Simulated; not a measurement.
Single-point calculation of SiO2

System: SiO2 (6 atoms in the cell).
Method: DFT PBE, scalar-relativistic, plane waves, PAW, no spin polarisation.

The structure derives from a Materials Project entry. Figures and captions count atoms from 1; the log counts them from 0 in places.

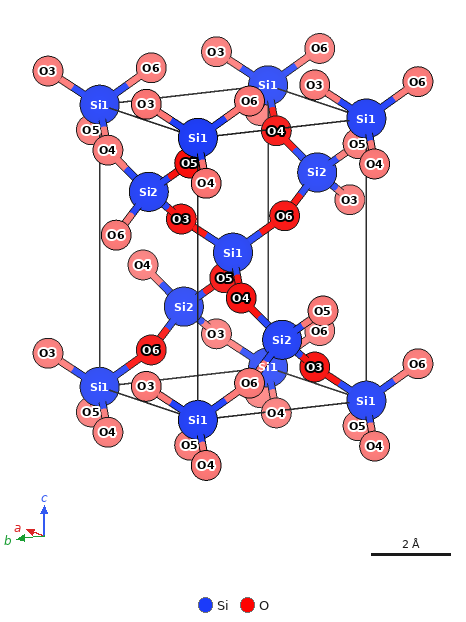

Fig. 1: The structure (ball-and-stick view of the cell 2 times as large as that of the calculation, set on its symmetry axes, seen at an oblique angle; neighbours outside the cell are drawn fainter; atoms are numbered from 1 in the order of the input). An atom can appear more than once, as a periodic image. Near neighbours in the periodic cell (some may lie outside the picture): Si has 4 O at 1.61 Å; O has 2 Si at 1.61 Å.

**The input**
```yaml
crystal:
  lattice:
    - [-2.4772904627, 2.4772904627, 3.6556712422]
    - [2.4772904627, -2.4772904627, 3.6556712422]
    - [2.4772904627, 2.4772904627, -3.6556712422]
  atoms:
    - { symbol: Si, position: [0.0, 0.0, 0.0] }
    - { symbol: Si, position: [0.75, 0.25, 0.5] }
    - { symbol: O, position: [0.375, 0.22178613, 0.34678613] }
    - { symbol: O, position: [0.97178613, 0.625, 0.84678613] }
    - { symbol: O, position: [0.77821387, 0.125, 0.15321387] }
    - { symbol: O, position: [0.875, 0.02821387, 0.65321387] }
basis:
  ecutwfc: 420
kpoints:
  mp_grid: { grid: [6, 6, 6] }
hamiltonian:
  xc: pbe
scf:
  occupations: { method: gaussian, width: 0.1 }
output:
  forces: true
  stress: true
  eigenvalues: true
```

Hardware: 1 thread of Arm Neoverse V2, 24 GiB of memory available, shared host.

Launch command:
```bash
dft run input.yaml --threads 1 --pin off --max-ram 2560MiB --backend cpu --events-out ev --progress --plain --runs-dir out
```

**Output**
```
Engine: dft, aarch64-unknown-linux-gnu
Pseudopotentials: kind: paw
Pseudopotential: Si, paw, valence charge 4, recommended cutoff 420 eV (normal), Si.paw
Pseudopotential: O, paw, valence charge 6, recommended cutoff 420 eV (normal), O.paw
Functional definition: PBE
  parameter kappa = 0.804
  parameter beta = 0.06672455060314922
  exchange = pbe_x(kappa = kappa, mu = beta*pi^2/3)
  correlation = pbe_c(beta = beta)
Crystal: 6 atoms, lattice volume = 89.739 Å³
Basis set: ecut = 420 eV, 1769 PW (Γ), exchange–correlation on 72×72×72 points (8 copies of the dense FFT grid, shifted against one another)
Bands: 22, of which v1, the nominal top of the filled ones, is band 16 counted from 1 (15 counted from 0)
Symmetry: 8 space group operations
Space group: I-42d (ITA 122), of the structure as read, at distance tolerance 4.5e-5 Å
k-points: 30 of 216 (time reversal used)
Non-local potential: Si, projectors of the file, l = 0: 2, l = 1: 2, l = 2: 2
Non-local potential: O, projectors of the file, l = 0: 2, l = 1: 2, l = 2: 1
PAW form: soft (Blöchl's): semilocal exchange-correlation on the pseudo side does not see the compensation charge
PAW one-centre angular grid: Si, 110 points (default); XC on 64 Gauss nodes
PAW one-centre angular grid: O, 110 points (default); XC on 64 Gauss nodes
Initial density: superposition of atomic densities (neutral atoms: chi_scale 0, normalization atom), corrected by the library's trained network
Initial wavefunctions: pseudopotential atomic-orbital guess
Functional: x = pbe(κ = 0.804, μ = 0.2195149727645171), c = pbe(β = 0.06672455060314922)
SCF iter   1: F=—  HF=-3548.172078 eV  |F-HF|=—  |Δ(HF+E_count)|=         —  Δρ=8.94e-4  dr2=1.65e-4  ethr=1.77e-3  ⟨swp⟩=6.4  Hψ=3925  notcnv=0
preconditioner: auto → none  [insulator: Δε(μ)=5.923 eV  Ē_g=16.695 eV  σ=0.100 eV  W_gap=1.00  n_scr=14 (ndim 8)  ℏωp=22.2 eV  f_vac=0.253  D(μ)=0.00/eV (n_scr^D=0)  ε∞_Penn≈2.8]
SCF iter   2: F=—  HF=-3548.174033 eV  |F-HF|=—  |Δ(HF+E_count)|=   1.95e-3  Δρ=4.81e-4  dr2=5.60e-5  ethr=5.17e-7  ⟨swp⟩=2.7  Hψ=1479  notcnv=0
SCF iter   3: F=—  HF=-3548.174557 eV  |F-HF|=—  |Δ(HF+E_count)|=   5.24e-4  Δρ=1.89e-4  dr2=2.09e-5  ethr=1.75e-7  ⟨swp⟩=2.0  Hψ=1090  notcnv=0
automatic band count: iteration 3 solves 21 bands in place of 22: the levels show a gap, and the empty bands left out lie too high to hold charge; the band table lists the bands solved (type scf.n_extra_bands for more)
SCF iter   4: F=—  HF=-3548.174556 eV  |F-HF|=—  |Δ(HF+E_count)|=   2.94e-7  Δρ=5.80e-5  dr2=1.33e-6  ethr=6.53e-8  ⟨swp⟩=2.0  Hψ=1005  notcnv=0
SCF iter   5: F=—  HF=-3548.174556 eV  |F-HF|=—  |Δ(HF+E_count)|=   4.41e-8  Δρ=2.78e-5  dr2=2.99e-7  ethr=4.16e-9  ⟨swp⟩=2.0  Hψ=979  notcnv=0
SCF iter   6: F=-3548.174556 eV  HF=-3548.174556 eV  |F-HF|=2.42e-9  |Δ(HF+E_count)|=   1.15e-8  Δρ=2.08e-6  dr2=1.15e-9  ethr=3.13e-10  ⟨swp⟩=8.2  Hψ=3023  notcnv=0
SCF 1 converged in 6 iterations: F = -3548.174556 eV  dr2 = 1.15e-9
  greatest PAW one-centre occupation: 0.862 electrons in one spin orbital (limit 2), on the O atom at site 5 (counted from 0), in its partial waves of l = 0
```

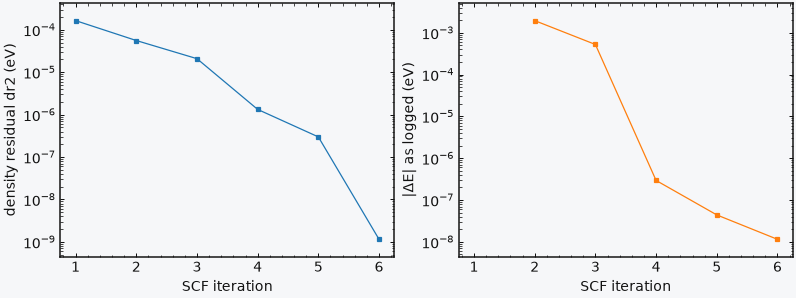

Fig. 2: Convergence of the self-consistent field: density residual dr2 and size of the energy change against the SCF iteration. The residual falls at every step.

```
SCF converged after 6 iterations
Free energy (F): -3548.174556 eV
Harris-Foulkes:  -3548.174556 eV  (|F-HF|=2.42e-9)
Internal energy: -3548.174556 eV  (E = F + TS)
E sigma→0 (E₀):  -3548.174556 eV
Fermi energy:    3.750704 eV
--- Per-component energies (eV) ---
  E_band       = -188.698937
  E_kinetic    = 806.093517
  E_local      = -2347.399528  (includes V_loc(G=0)·N_el)
  E_nonlocal   = 240.760078
  E_hartree    = 869.871106
  E_xc         = -408.731342
  E_vxc        = -474.414236  (∫ρ·V_xc dr)
  E_paw        = -1662.771788  (= ΣΔE_a)
  E_vpaw       = -153.491118  (= ΣTr[D̂ρ^β])
  E_aug_tail   = 0.010485  (compensation charges beyond the density's cutoff)
  E_ewald      = -1046.007085
  E_smearing   = -0.000000  (= −TS)
  E_closure    = -0.000000  (closes the sum)
  Σ components = -3548.174556   (vs F -3548.174556, Δ=0.00e0)
--- Forces (eV/Å), atoms counted from 1 ---
  atom   1  Si     0.00000000    -0.00000000    -0.00000000
  atom   2  Si     0.00000000     0.00000000     0.00000000
  atom   3  O      0.27066637     0.00000000     0.00000000
  atom   4  O     -0.00000000     0.27066637    -0.00000000
  atom   5  O     -0.00000000    -0.27066637     0.00000000
  atom   6  O     -0.27066637    -0.00000000    -0.00000000
  max |Σ_I F_I| component: 5.03e-17 eV/Å
--- Stress (GPa, compression-positive) ---
        4.485179       0.000000       0.000000
        0.000000       4.485179       0.000000
        0.000000       0.000000       4.350595
  P = ⅓ Tr σ = 4.4403 GPa (44.403 kbar)
--- Band table (eV; the first three rows and the last of 30) ---
  k-point 0: bands = ["-18.4141", "-16.3331", "-16.3331", "-16.2736", "-8.4161", "-4.7146", "-4.7146", "-4.4476", "-1.7436", "-1.3125", "-0.8053", "-0.8053", "-0.7512", "0.0910", "0.7878", "0.7878", "6.7124", "9.6552", "11.4610", "11.4610", "11.5252"]
  k-point 1: bands = ["-18.3015", "-16.5149", "-16.3396", "-16.2875", "-8.1328", "-4.9502", "-4.5785", "-4.3128", "-1.8173", "-1.2211", "-1.1137", "-0.8553", "-0.8175", "0.1337", "0.7057", "0.7100", "7.2873", "9.9940", "10.7681", "11.2446", "12.2649"]
  k-point 2: bands = ["-17.9806", "-16.9653", "-16.3495", "-16.3191", "-7.3941", "-5.5538", "-4.2617", "-4.0991", "-1.9604", "-1.5894", "-1.1666", "-1.1464", "-0.6395", "0.1134", "0.5199", "0.5531", "8.6335", "10.4642", "10.5827", "11.1194", "12.2674"]
  k-point 29: bands = ["-17.4936", "-17.4936", "-16.3666", "-16.3666", "-6.2639", "-6.2639", "-4.1328", "-4.1328", "-1.6989", "-1.6989", "-1.2958", "-1.2958", "-0.6842", "-0.6842", "0.4703", "0.4703", "9.7200", "9.7200", "11.0865", "11.0865", "12.5098"]
```

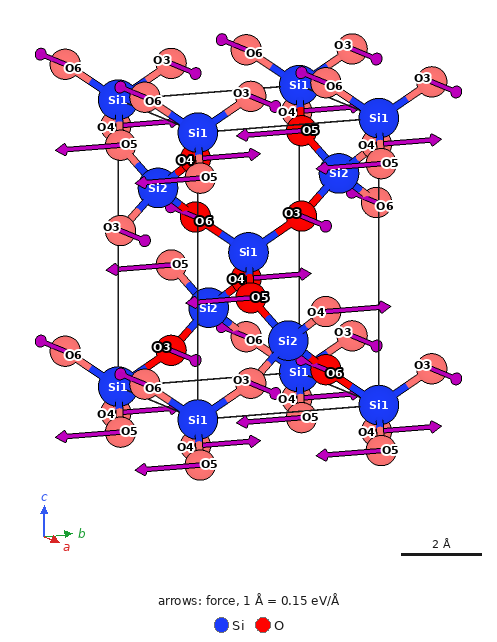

Fig. 3: Forces on the atoms as pink arrows (ball-and-stick view of the cell 2 times as large as that of the calculation, set on its symmetry axes, seen slightly off an axis; neighbours outside the cell are drawn fainter; atoms are numbered from 1 in the order of the input). The largest act on all 4 O atoms (0.27 eV/Å). The geometry is not a stationary point of this energy.

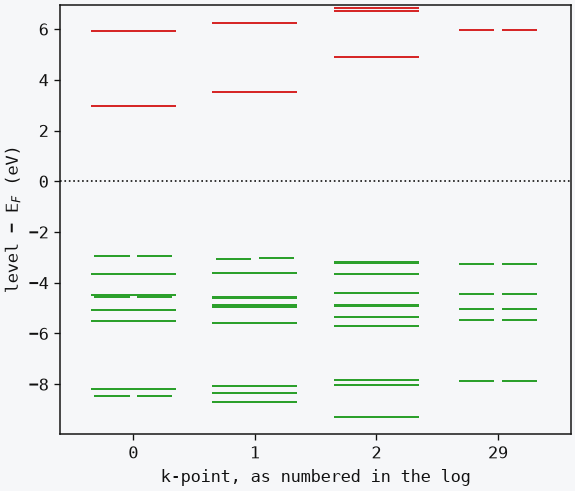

Fig. 4: Kohn–Sham levels near the Fermi level (dotted) at the few k-points that the log prints; levels within 0.02 eV of each other stand side by side. Among these points the highest filled and lowest empty levels are 5.92 eV apart, which is the gap on the mesh.

**Key numbers**

```tsv
quantity	value
outcome	converged
space group (tolerance 0.01 Å)	I-42d (122)
electrons treated	32
free energy	−3548.1746 eV
Fermi energy	3.751 eV
gap on the k-point mesh	5.92 eV
pressure	4.44 GPa
largest force (length of the vector)	0.271 eV/Å
wall time	4.4 s
peak memory	0.31 GiB
```
